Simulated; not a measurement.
# ScB2N3: from a guess to a relaxed structure, part 2 of 4

Aim: relax a trial structure of ScB2N3 and see where it ends.

DFT PBE, scalar-relativistic, plane waves, PAW.

### 4 A loose first relaxation

input.yaml

```yaml
crystal:
  lattice:
    - [2.80972977, 0.0, 0.0]
    - [-1.40486489, 2.43329736, 0.0]
    - [0.0, 0.0, 17.21861018]
  atoms:
    - { symbol: Sc, position: [0.0, 0.0, 0.75] }
    - { symbol: Sc, position: [0.0, 0.0, 0.25] }
    - { symbol: B, position: [0.33333333, 0.66666667, 0.43054122] }
    - { symbol: B, position: [0.66666667, 0.33333333, 0.93054122] }
    - { symbol: B, position: [0.33333333, 0.66666667, 0.06945878] }
    - { symbol: B, position: [0.66666667, 0.33333333, 0.56945878] }
    - { symbol: "N", position: [0.66666667, 0.33333333, 0.36615947] }
    - { symbol: "N", position: [0.33333333, 0.66666667, 0.86615947] }
    - { symbol: "N", position: [0.33333333, 0.66666667, 0.63384053] }
    - { symbol: "N", position: [0.66666667, 0.33333333, 0.13384053] }
    - { symbol: "N", position: [0.0, 0.0, 0.5] }
    - { symbol: "N", position: [0.0, 0.0, 0.0] }
basis:
  ecutwfc: 420
kpoints:
  mp_grid: { grid: [6, 6, 1] }
hamiltonian:
  xc: pbe
scf:
  occupations: { method: gaussian, width: 0.1 }
  lower_state_search: "off"
output:
  forces: true
  stress: true
  eigenvalues: true
relax:
  adjacent_minimum: "off"
  f_tol: 0.04
  max_steps: 70
  cell: { stress_tol: 0.4 }
```

Run with:

```sh
> dft run input.yaml --threads 1 --pin off --max-ram 2560MiB --backend cpu --events-out ev --progress --plain --runs-dir out
```

What it wrote:

```text
Warning: RAYON_NUM_THREADS=1 ignored (pool sized by the plan → 1); use --threads N
Engine: dft, aarch64-unknown-linux-gnu
Pseudopotentials: kind: paw
Pseudopotential: Sc, paw, valence charge 11, recommended cutoff 420 eV (normal), Sc.paw
Pseudopotential: B, paw, valence charge 3, recommended cutoff 420 eV (normal), B.paw
Pseudopotential: N, paw, valence charge 5, recommended cutoff 420 eV (normal), N.paw
Functional definition: PBE
  parameter kappa = 0.804
  parameter beta = 0.06672455060314922
  exchange = pbe_x(kappa = kappa, mu = beta*pi^2/3)
  correlation = pbe_c(beta = beta)
Crystal: 12 atoms, lattice volume = 117.722 Å³
Basis set: ecut = 420 eV, 2337 PW (Γ), exchange–correlation on 40×40×240 points (8 copies of the dense FFT grid, shifted against one another)
Bands: 44, of which v1, the nominal top of the filled ones, is band 32 counted from 1 (31 counted from 0)
Symmetry: 24 space group operations
Space group: P63/mmc (ITA 194), of the structure as read, at distance tolerance 4.9e-5 Å
k-points: 7 of 36
Non-local potential: Sc, projectors of the file, l = 0: 3, l = 1: 2, l = 2: 3, l = 3: 1
Non-local potential: B, projectors of the file, l = 0: 2, l = 1: 2, l = 2: 1
Non-local potential: N, projectors of the file, l = 0: 2, l = 1: 2, l = 2: 1
PAW form: soft (Blöchl's): semilocal exchange-correlation on the pseudo side does not see the compensation charge
PAW one-centre angular grid: Sc, 590 points (default); XC on 64 Gauss nodes
PAW one-centre angular grid: B, 110 points (default); XC on 64 Gauss nodes
PAW one-centre angular grid: N, 110 points (default); XC on 64 Gauss nodes
Initial density: superposition of atomic densities (neutral atoms: chi_scale 0, normalization atom), corrected by the library's trained network
Initial wavefunctions: pseudopotential atomic-orbital guess
Functional: x = pbe(κ = 0.804, μ = 0.2195149727645171), c = pbe(β = 0.06672455060314922)
SCF iter   1: F=—  HF=-7188.189259 eV  |F-HF|=—  |Δ(HF+E_count)|=         —  Δρ=8.98e-3  dr2=3.60e-1  ethr=1.77e-3  ⟨swp⟩=5.6  Hψ=1239  notcnv=0  defer=2
preconditioner: auto → Kerker (q_TF=auto, 2.465 Å⁻¹)  [metal: Δε(μ)=0.047 eV  Ē_g=8.702 eV  σ=0.100 eV  W_gap=0.26  n_scr=12 (ndim 8)  ℏωp=23.7 eV  f_vac=0.000  D(μ)=7.20/eV (n_scr^D=84)]
SCF iter   2: F=—  HF=-7188.169696 eV  |F-HF|=—  |Δ(HF+E_count)|=   1.96e-2  Δρ=4.77e-3  dr2=1.23e-1  ethr=5.62e-4  ⟨swp⟩=1.0  Hψ=364  notcnv=0  defer=3
SCF iter   3: F=—  HF=-7188.160096 eV  |F-HF|=—  |Δ(HF+E_count)|=   9.60e-3  Δρ=8.31e-4  dr2=3.40e-3  ethr=1.92e-4  ⟨swp⟩=1.0  Hψ=274  notcnv=0  defer=3
SCF iter   4: F=—  HF=-7188.159734 eV  |F-HF|=—  |Δ(HF+E_count)|=   3.62e-4  Δρ=3.63e-4  dr2=2.57e-4  ethr=5.32e-6  ⟨swp⟩=2.1  Hψ=364  notcnv=0  defer=3
SCF iter   5: F=—  HF=-7188.159712 eV  |F-HF|=—  |Δ(HF+E_count)|=   2.16e-5  Δρ=7.02e-5  dr2=6.56e-6  ethr=4.02e-7  ⟨swp⟩=2.4  Hψ=414  notcnv=0  defer=3
SCF iter   6: F=—  HF=-7188.159703 eV  |F-HF|=—  |Δ(HF+E_count)|=   8.66e-6  Δρ=2.03e-5  dr2=8.47e-7  ethr=1.03e-8  ⟨swp⟩=2.6  Hψ=487  notcnv=0  defer=3
SCF iter   7: F=-7188.159703 eV  HF=-7188.159703 eV  |F-HF|=2.56e-8  |Δ(HF+E_count)|=   1.00e-7  Δρ=4.99e-6  dr2=4.96e-8  ethr=1.56e-10  ⟨swp⟩=7.3  Hψ=1258  notcnv=0
SCF 1 converged in 7 iterations: F = -7188.159703 eV  dr2 = 4.96e-8
relax step   1: F+E_penalty+E_count = -7188.15970343 eV  Δ(F+E_penalty+E_count) = +0.000e0 eV  max|allowed force component| = 2.055e0 eV/Å  Δτ_max = 0.0000 Å  P = -41.402 GPa  Ω = 117.722 Å³  (7 SCF iters, dr2 threshold 1.00e-7 eV, accepted)
Crystal: 12 atoms, lattice volume = 109.098 Å³
Basis set: ecut = 420 eV, 2155 PW (Γ), exchange–correlation on 40×40×240 points (8 copies of the dense FFT grid, shifted against one another)
Initial density: handed on by an earlier stage of this run
Initial wavefunctions: those handed on with the density
SCF iter   1: F=—  HF=-7191.807601 eV  |F-HF|=—  |Δ(HF+E_count)|=         —  Δρ=3.24e-2  dr2=7.01e0  ethr=3.10e-3  ⟨swp⟩=6.6  Hψ=1194  notcnv=0  defer=1
preconditioner: auto → Kerker (q_TF=auto, 2.496 Å⁻¹)  [metal: Δε(μ)=0.037 eV  Ē_g=8.914 eV  σ=0.100 eV  W_gap=0.21  n_scr=12 (ndim 8)  ℏωp=24.6 eV  f_vac=0.000  D(μ)=6.17/eV (n_scr^D=70)]
SCF iter   2: F=—  HF=-7191.522580 eV  |F-HF|=—  |Δ(HF+E_count)|=   2.85e-1  Δρ=1.40e-2  dr2=1.87e0  ethr=3.10e-3  ⟨swp⟩=1.3  Hψ=373  notcnv=0  defer=3
SCF iter   3: F=—  HF=-7191.430418 eV  |F-HF|=—  |Δ(HF+E_count)|=   9.22e-2  Δρ=5.47e-3  dr2=2.57e-2  ethr=2.93e-3  ⟨swp⟩=1.1  Hψ=280  notcnv=0  defer=8
SCF iter   4: F=—  HF=-7191.425942 eV  |F-HF|=—  |Δ(HF+E_count)|=   4.48e-3  Δρ=1.90e-3  dr2=1.13e-2  ethr=4.02e-5  ⟨swp⟩=2.0  Hψ=493  notcnv=0  defer=27
SCF iter   5: F=—  HF=-7191.425240 eV  |F-HF|=—  |Δ(HF+E_count)|=   7.02e-4  Δρ=6.09e-4  dr2=1.09e-3  ethr=1.76e-5  ⟨swp⟩=1.0  Hψ=278  notcnv=0  defer=27
SCF iter   6: F=—  HF=-7191.425252 eV  |F-HF|=—  |Δ(HF+E_count)|=   1.19e-5  Δρ=1.79e-4  dr2=6.95e-5  ethr=1.71e-6  ⟨swp⟩=1.1  Hψ=285  notcnv=0  defer=27
SCF iter   7: F=—  HF=-7191.425252 eV  |F-HF|=—  |Δ(HF+E_count)|=   1.76e-9  Δρ=3.92e-5  dr2=1.98e-6  ethr=1.09e-7  ⟨swp⟩=1.0  Hψ=278  notcnv=0  defer=27
SCF iter   8: F=-7191.425251 eV  HF=-7191.425252 eV  |F-HF|=6.93e-7  |Δ(HF+E_count)|=   1.79e-7  Δρ=1.71e-5  dr2=7.66e-7  ethr=1.87e-9  ⟨swp⟩=9.3  Hψ=1240  notcnv=0
the search or the solves at the SCF's close seem to have found levels that the self-consistency loop had missed (the run counts 1). By its estimate they hold under 1e-12 electrons; where the run keeps them, the occupations were computed again with them
SCF 2 converged in 8 iterations: F = -7191.425251 eV  dr2 = 7.66e-7
relax step   2: F+E_penalty+E_count = -7191.42525149 eV  Δ(F+E_penalty+E_count) = -3.266e0 eV  max|allowed force component| = 2.269e0 eV/Å  Δτ_max = 0.0323 Å  P = -36.801 GPa  Ω = 109.098 Å³  energy of the carried Pulay correction = +2.503e-2 eV  (8 SCF iters, dr2 threshold 1.20e-6 eV, accepted)
Crystal: 12 atoms, lattice volume = 99.915 Å³
Basis set: ecut = 420 eV, 1977 PW (Γ), exchange–correlation on 40×40×240 points (8 copies of the dense FFT grid, shifted against one another)
SCF iter   1: F=—  HF=-7194.984251 eV  |F-HF|=—  |Δ(HF+E_count)|=         —  Δρ=4.32e-2  dr2=1.10e1  ethr=3.10e-3  ⟨swp⟩=6.3  Hψ=1135  notcnv=0  defer=2
preconditioner: auto → Kerker (q_TF=auto, 2.533 Å⁻¹)  [metal: Δε(μ)=0.051 eV  Ē_g=9.492 eV  σ=0.100 eV  W_gap=0.28  n_scr=12 (ndim 8)  ℏωp=25.7 eV  f_vac=0.000  D(μ)=7.23/eV (n_scr^D=94)]
SCF iter   2: F=—  HF=-7194.565499 eV  |F-HF|=—  |Δ(HF+E_count)|=   4.19e-1  Δρ=2.16e-2  dr2=3.52e0  ethr=3.10e-3  ⟨swp⟩=1.9  Hψ=386  notcnv=0  defer=12
SCF iter   3: F=—  HF=-7194.419950 eV  |F-HF|=—  |Δ(HF+E_count)|=   1.46e-1  Δρ=1.09e-2  dr2=1.80e-1  ethr=3.10e-3  ⟨swp⟩=1.7  Hψ=342  notcnv=0  defer=11
SCF iter   4: F=—  HF=-7194.409608 eV  |F-HF|=—  |Δ(HF+E_count)|=   1.03e-2  Δρ=3.06e-3  dr2=1.80e-2  ethr=2.81e-4  ⟨swp⟩=1.6  Hψ=350  notcnv=0  defer=32
SCF iter   5: F=—  HF=-7194.408324 eV  |F-HF|=—  |Δ(HF+E_count)|=   1.28e-3  Δρ=1.48e-3  dr2=9.79e-3  ethr=2.81e-5  ⟨swp⟩=2.0  Hψ=353  notcnv=0  defer=32
SCF iter   6: F=—  HF=-7194.407906 eV  |F-HF|=—  |Δ(HF+E_count)|=   4.18e-4  Δρ=4.35e-4  dr2=6.86e-4  ethr=1.53e-5  ⟨swp⟩=1.0  Hψ=276  notcnv=0  defer=32
SCF iter   7: F=—  HF=-7194.407888 eV  |F-HF|=—  |Δ(HF+E_count)|=   1.75e-5  Δρ=4.49e-5  dr2=4.08e-6  ethr=1.07e-6  ⟨swp⟩=1.0  Hψ=292  notcnv=0  defer=32
SCF iter   8: F=-7194.407888 eV  HF=-7194.407889 eV  |F-HF|=9.23e-7  |Δ(HF+E_count)|=   4.21e-7  Δρ=2.25e-5  dr2=1.18e-6  ethr=1.87e-9  ⟨swp⟩=9.6  Hψ=1423  notcnv=0
SCF 3 converged in 8 iterations: F = -7194.407888 eV  dr2 = 1.18e-6
relax step   3: F+E_penalty+E_count = -7194.40788786 eV  Δ(F+E_penalty+E_count) = -2.983e0 eV  max|allowed force component| = 2.161e0 eV/Å  Δτ_max = 0.0612 Å  P = -27.081 GPa  Ω = 99.915 Å³  energy of the carried Pulay correction = +5.387e-2 eV  (8 SCF iters, dr2 threshold 1.20e-6 eV, accepted)
[... from here on, the SCF cycles and remarks between the steps are left out ...]
relax step   4: F+E_penalty+E_count = -7196.30453989 eV  Δ(F+E_penalty+E_count) = -1.897e0 eV  max|allowed force component| = 1.213e0 eV/Å  Δτ_max = 0.0855 Å  P = -11.464 GPa  Ω = 91.713 Å³  energy of the carried Pulay correction = +8.178e-2 eV  (8 SCF iters, dr2 threshold 1.20e-6 eV, accepted)
relax step   5: F+E_penalty+E_count = -7196.63475343 eV  Δ(F+E_penalty+E_count) = -3.302e-1 eV  max|allowed force component| = 6.523e-1 eV/Å  Δτ_max = 0.1532 Å  P = +12.743 GPa  Ω = 84.321 Å³  energy of the carried Pulay correction = +1.089e-1 eV  (7 SCF iters, dr2 threshold 1.20e-6 eV, accepted)
relax step   6: F+E_penalty+E_count = -7196.84322890 eV  Δ(F+E_penalty+E_count) = -2.085e-1 eV  max|allowed force component| = 1.884e-1 eV/Å  Δτ_max = 0.0626 Å  P = -1.495 GPa  Ω = 88.209 Å³  energy of the carried Pulay correction = +9.438e-2 eV  (7 SCF iters, dr2 threshold 1.20e-6 eV, accepted)
relax step   7: F+E_penalty+E_count = -7196.85454962 eV  Δ(F+E_penalty+E_count) = -1.132e-2 eV  max|allowed force component| = 2.555e-2 eV/Å  Δτ_max = 0.0191 Å  P = -0.244 GPa  Ω = 87.911 Å³  energy of the carried Pulay correction = +9.548e-2 eV  (6 SCF iters, dr2 threshold 1.20e-6 eV, accepted)
relax step   8: F+E_penalty+E_count = -7196.85598114 eV  Δ(F+E_penalty+E_count) = -1.432e-3 eV  max|allowed force component| = 4.993e-2 eV/Å  Δτ_max = 0.0033 Å  P = +0.114 GPa  Ω = 87.814 Å³  energy of the carried Pulay correction = +9.583e-2 eV  (6 SCF iters, dr2 threshold 1.04e-6 eV, accepted)
relax step   9: F+E_penalty+E_count = -7196.85613882 eV  Δ(F+E_penalty+E_count) = -1.577e-4 eV  max|allowed force component| = 1.397e-2 eV/Å  Δτ_max = 0.0045 Å  P = +0.034 GPa  Ω = 87.883 Å³  energy of the carried Pulay correction = +9.558e-2 eV  (6 SCF iters, dr2 threshold 1.56e-7 eV, accepted)
relax step  10: F+E_penalty+E_count = -7196.82310297 eV  Δ(F+E_penalty+E_count) = +3.304e-2 eV  max|allowed force component| = 1.559e-2 eV/Å  Δτ_max = 0.0000 Å  P = -0.470 GPa  Ω = 87.883 Å³  stress off target by 4.85e-1 GPa  SCF on the basis re-selected at this cell (its energy is not comparable with the rows above)  (6 SCF iters)
relax step  11: F+E_penalty+E_count = -7196.82454308 eV  Δ(F+E_penalty+E_count) = -1.440e-3 eV  max|allowed force component| = 7.403e-3 eV/Å  Δτ_max = 0.0024 Å  P = +0.237 GPa  Ω = 87.632 Å³  energy of the carried Pulay correction = +1.200e-3 eV  (6 SCF iters, dr2 threshold 5.88e-7 eV, accepted)
Basis set: ecut = 420 eV, 1757 PW (Γ), exchange–correlation on 36×36×192 points (8 copies of the dense FFT grid, shifted against one another)
iter 1 solved again at ethr=1.02e-8 eV; its pass at ethr=3.10e-3 eV (dr2=6.55e-6 eV) is discarded
SCF iter   1: F=—  HF=-7196.822734 eV  |F-HF|=—  |Δ(HF+E_count)|=         —  Δρ=3.20e-5  dr2=1.52e-7  ethr=1.02e-8  ⟨swp⟩=3.1  Hψ=2052  notcnv=0
preconditioner: auto → none  [insulator: Δε(μ)=0.179 eV  Ē_g=15.129 eV  σ=0.100 eV  W_gap=0.69  n_scr=10 (ndim 8)  ℏωp=30.7 eV  f_vac=0.000  D(μ)=3.88/eV (n_scr^D=30)  ε∞_Penn≈5.1]
SCF iter   2: F=—  HF=-7196.822644 eV  |F-HF|=—  |Δ(HF+E_count)|=   8.99e-5  Δρ=1.52e-5  dr2=3.38e-8  ethr=2.37e-10  ⟨swp⟩=2.0  Hψ=502  notcnv=0
SCF iter   3: F=—  HF=-7196.822644 eV  |F-HF|=—  |Δ(HF+E_count)|=   8.13e-8  Δρ=3.38e-6  dr2=1.34e-8  ethr=5.28e-11  ⟨swp⟩=2.1  Hψ=477  notcnv=0
iter 4 did not close the SCF: its close was put off for the readings that it lacked (scf_convergence_deferred on its scf_iter line)
SCF iter   4: F=-7196.822644 eV  HF=-7196.822644 eV  |F-HF|=7.55e-11  |Δ(HF+E_count)|=  9.28e-11  Δρ=9.76e-7  dr2=4.53e-10  ethr=2.10e-11  ⟨swp⟩=2.0  Hψ=401  notcnv=0
iter 5 did not close the SCF: its close was put off for the readings that it lacked (scf_convergence_deferred on its scf_iter line)
SCF iter   5: F=-7196.822644 eV  HF=-7196.822644 eV  |F-HF|=9.09e-13  |Δ(HF+E_count)|=  3.42e-10  Δρ=2.66e-7  dr2=3.37e-11  ethr=1.00e-12  ⟨swp⟩=2.6  Hψ=483  notcnv=0
SCF iter   6: F=-7196.822644 eV  HF=-7196.822644 eV  |F-HF|=3.64e-12  |Δ(HF+E_count)|=  1.64e-11  Δρ=4.05e-8  dr2=4.59e-13  ethr=1.00e-12  ⟨swp⟩=1.4  Hψ=667  notcnv=0
SCF 12 converged in 6 iterations: F = -7196.822644 eV  dr2 = 4.59e-13
relax step  12: F+E_penalty+E_count = -7196.82264439 eV  Δ(F+E_penalty+E_count) = +1.899e-3 eV  max|allowed force component| = 7.366e-3 eV/Å  Δτ_max = 0.0000 Å  P = +0.221 GPa  Ω = 87.632 Å³  stress off target by 2.92e-1 GPa  SCF on the basis re-selected at this cell (its energy is not comparable with the rows above)  (6 SCF iters)
basis re-selected at this cell: Δ(F+E_penalty+E_count) = +1.899e-3 eV, ΔP = -0.016 GPa vs the last step (what re-selecting the basis moved, of the pressure what is left beyond the Pulay correction that the steps carried, after the strain that the cell walked since its last selection, with what the two solves' SCF thresholds leave and, on support functions, any second-order correction that the steps lacked; it is no measure of the basis error at this ecutwfc). The dense FFT grid was sized anew with the basis: this SCF ran on 18×18×96 points, the steps before it on 18×18×100, so part of this shift can come from that change (see relax.cell in the input reference). This SCF's stress stands 2.92e-1 GPa from its target on what of the cell is left free (relax.cell.stress_tol is 4.00e-1 GPa) and its largest allowed force component is 7.37e-3 eV/Å (relax.f_tol is 4.00e-2 eV/Å): within both
SCF converged after 6 iterations
Free energy (F): -7196.822644 eV
Harris-Foulkes:  -7196.822644 eV  (|F-HF|=3.64e-12)
Internal energy: -7196.803256 eV  (E = F + TS)
E sigma→0 (E₀):  -7196.812950 eV
Entropy (-TS):   -0.019389 eV (-1.616 meV/atom)
Fermi energy:    13.999270 eV
--- Per-component energies (eV) ---
  E_band       = 6.798998
  E_kinetic    = 1508.496261
  E_local      = -2317.777827  (includes V_loc(G=0)·N_el)
  E_nonlocal   = 485.054470
  E_hartree    = 782.214187
  E_xc         = -701.510506
  E_vxc        = -875.510499  (∫ρ·V_xc dr)
  E_paw        = -2988.327245  (= ΣΔE_a)
  E_vpaw       = -357.892342  (= ΣTr[D̂ρ^β])
  E_aug_tail   = 0.000563  (compensation charges beyond the density's cutoff)
  E_ewald      = -3964.953159
  E_smearing   = -0.019389  (= −TS)
  E_closure    = -0.000000  (closes the sum)
  Σ components = -7196.822644   (vs F -7196.822644, Δ=0.00e0)
--- Forces (eV/Å), atoms counted from 1 ---
  atom   1  Sc     0.00000000     0.00000000     0.00000000
  atom   2  Sc    -0.00000000    -0.00000000     0.00000000
  atom   3  B     -0.00000000    -0.00000000     0.00160115
  atom   4  B      0.00000000     0.00000000     0.00160115
  atom   5  B     -0.00000000    -0.00000000    -0.00160115
  atom   6  B      0.00000000     0.00000000    -0.00160115
  atom   7  N      0.00000000     0.00000000    -0.00736640
  atom   8  N     -0.00000000     0.00000000    -0.00736640
  atom   9  N      0.00000000    -0.00000000     0.00736640
  atom  10  N      0.00000000     0.00000000     0.00736640
  atom  11  N     -0.00000000     0.00000000     0.00000000
  atom  12  N     -0.00000000     0.00000000     0.00000000
  max |Σ_I F_I| component: 9.25e-17 eV/Å
--- Stress (GPa, compression-positive) ---
        0.185214       0.000000       0.000000
       -0.000000       0.185214      -0.000000
        0.000000      -0.000000       0.291965
  P = ⅓ Tr σ = 0.2208 GPa (2.208 kbar)
--- Band table (eV; the first three rows and the last of 7) ---
  k-point 0: bands = ["-35.3161", "-35.3161", "-14.2036", "-14.2026", "-13.0067", "-13.0067", "-13.0067", "-13.0067", "-5.5082", "-5.0923", "-4.6515", "-3.9440", "-1.3598", "-0.8672", "5.4028", "6.5085", "8.1782", "10.3905", "11.2922", "11.6644", "11.6644", "11.7049", "11.7049", "11.9418", "11.9418", "11.9905", "11.9905", "13.7011", "13.7372", "14.3486", "14.3486", "14.3649", "14.3649", "14.7773", "16.2304", "16.2304", "16.2656", "16.2656", "17.9888", "17.9888", "18.2262", "18.2262", "19.7098", "19.9419"]
  k-point 1: bands = ["-35.2094", "-35.2094", "-14.0595", "-14.0587", "-13.5533", "-13.5532", "-13.1174", "-13.1174", "-4.9202", "-4.5997", "-4.0748", "-3.5485", "-0.8347", "-0.5027", "5.9945", "6.6730", "8.5743", "9.3807", "9.5284", "9.5339", "9.7904", "10.0688", "10.8829", "10.9475", "11.1648", "11.2320", "11.8423", "12.4604", "12.7727", "13.4644", "14.1250", "14.2817", "14.3202", "14.3444", "15.7350", "16.2782", "16.8386", "16.9704", "18.0982", "18.2655", "18.3403", "18.4915", "19.5279", "19.6079"]
  k-point 2: bands = ["-34.9888", "-34.9888", "-14.5578", "-14.5578", "-13.7612", "-13.7609", "-13.3319", "-13.3319", "-3.3183", "-3.2294", "-2.5954", "-2.4924", "0.2801", "0.3151", "5.4419", "5.4872", "6.0164", "6.1739", "7.3752", "7.8918", "8.5250", "8.6228", "9.5199", "9.7987", "9.9260", "9.9577", "10.3342", "11.0181", "12.4459", "12.7737", "13.6221", "13.8125", "13.8331", "14.0405", "16.6184", "17.2996", "17.4201", "18.0952", "18.2897", "18.3598", "18.5187", "18.6609", "18.7220", "18.8192"]
  k-point 6: bands = ["-34.8178", "-34.8178", "-14.4683", "-14.4683", "-14.3774", "-14.3774", "-13.5343", "-13.5342", "-1.2418", "-1.2418", "-0.9116", "-0.9116", "0.5840", "0.6122", "4.6250", "4.6250", "5.0573", "5.0573", "5.4215", "5.8425", "7.3606", "7.6682", "7.6682", "7.9306", "7.9306", "8.0258", "10.4291", "10.4291", "10.5520", "10.5520", "12.8079", "13.3220", "15.1121", "15.1121", "16.3956", "16.3956", "17.7755", "17.7755", "18.4353", "18.7133", "19.4563", "19.4563", "20.1559", "20.1559"]
--- Relaxed structure (10 steps of the walk, 10 accepted, 2 SCFs on fresh bases) ---
  F+E_penalty+E_count = -7196.82264439 eV   max|allowed force component| = 7.366e-3 eV/Å   (the final SCF, on the basis selected at the relaxed cell)
  cell:  # Å, volume = 87.6315 Å³
    - [2.655316923780922, 2.728105671048733e-9, 0.0]
    - [-1.3276584642530698, 2.2995719097289733, 0.0]
    - [0.0, 0.0, 14.351494522373942]
  atoms:
    - { symbol: Sc, position: [2.8553223845754392e-33, 3.088321590385748e-33, 0.7499999999999998] }
    - { symbol: Sc, position: [-3.6823703307160736e-33, -2.08439377787591e-33, 0.24999999999999997] }
    - { symbol: B, position: [0.33333333333333337, 0.6666666666666666, 0.412896998902305] }
    - { symbol: B, position: [0.6666666666666666, 0.3333333333333333, 0.9128969989023048] }
    - { symbol: B, position: [0.33333333333333337, 0.6666666666666666, 0.08710300109769481] }
    - { symbol: B, position: [0.6666666666666666, 0.3333333333333333, 0.5871030010976948] }
    - { symbol: N, position: [0.6666666666666666, 0.3333333333333333, 0.3624565009786608] }
    - { symbol: N, position: [0.33333333333333337, 0.6666666666666666, 0.8624565009786608] }
    - { symbol: N, position: [0.33333333333333337, 0.6666666666666666, 0.6375434990213389] }
    - { symbol: N, position: [0.6666666666666666, 0.3333333333333333, 0.13754349902133908] }
    - { symbol: N, position: [-4.20836503506367e-35, -4.465871042732777e-35, 0.49999999999999994] }
    - { symbol: N, position: [2.258875845743726e-34, 9.714987144715122e-35, 1.8890064200620125e-19] }
```

It took 62 s on 1 thread of Arm Neoverse N1, shared host; peak memory 0.39 GiB.

The steps of the relaxation:

```
step  energy from step 1 (eV/cell)  largest force component (eV/Å)  pressure (GPa)  volume (Å³)
   1                        0.0000                          2.0548          -41.40       117.72
   2                       -3.2655                          2.2691          -36.80       109.10
   3                       -6.2482                          2.1606          -27.08        99.91
   4                       -8.1448                          1.2128          -11.46        91.71
   5                       -8.4751                          0.6523           12.74        84.32
   6                       -8.6835                          0.1884           -1.50        88.21
   7                       -8.6948                          0.0255           -0.24        87.91
   8                       -8.6963                          0.0499            0.11        87.81
   9                       -8.6964                          0.0140            0.03        87.88
  10                       -8.6634                          0.0156           -0.47        87.88
  11                       -8.6648                          0.0074            0.24        87.63
  12                       -8.6629                          0.0074            0.22        87.63
```

Step 1 is the start. Steps 10, 12 each repeat the geometry before them on a plane-wave basis chosen anew, so the energy can jump there without any move.

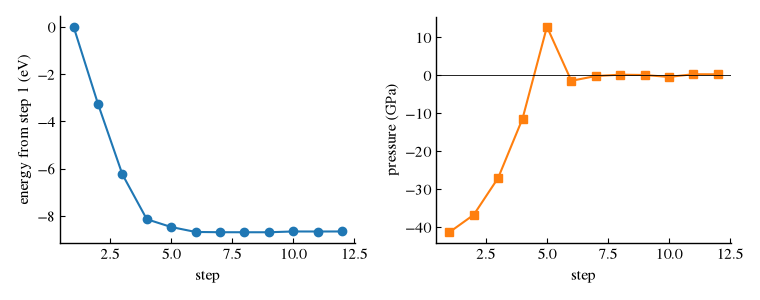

Energy and pressure along the relaxation.

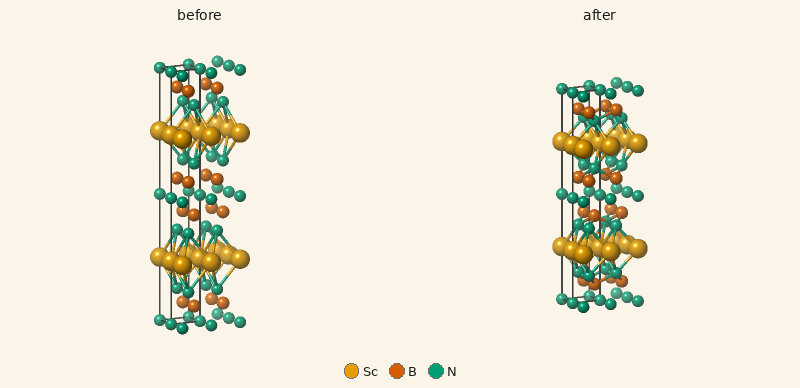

The structure before (left) and after (right) the relaxation, drawn at the same scale.

|  | before | after | change |
| --- | --- | --- | --- |
| a (Å) | 2.810 | 2.655 | -5.5 % |
| b (Å) | 2.810 | 2.655 | -5.5 % |
| c (Å) | 17.219 | 14.351 | -16.7 % |
| volume (Å³/atom) | 9.81 | 7.30 | -25.6 % |
| shortest distance (Å) | 1.965 | 1.695 | -13.7 % |
| space group (0.01 Å) | P6_3/mmc | P6_3/mmc | same |

The run keeps the 24 symmetry operations of the start, so it could not have lowered the symmetry.

(Continued in part 3 of 4.)
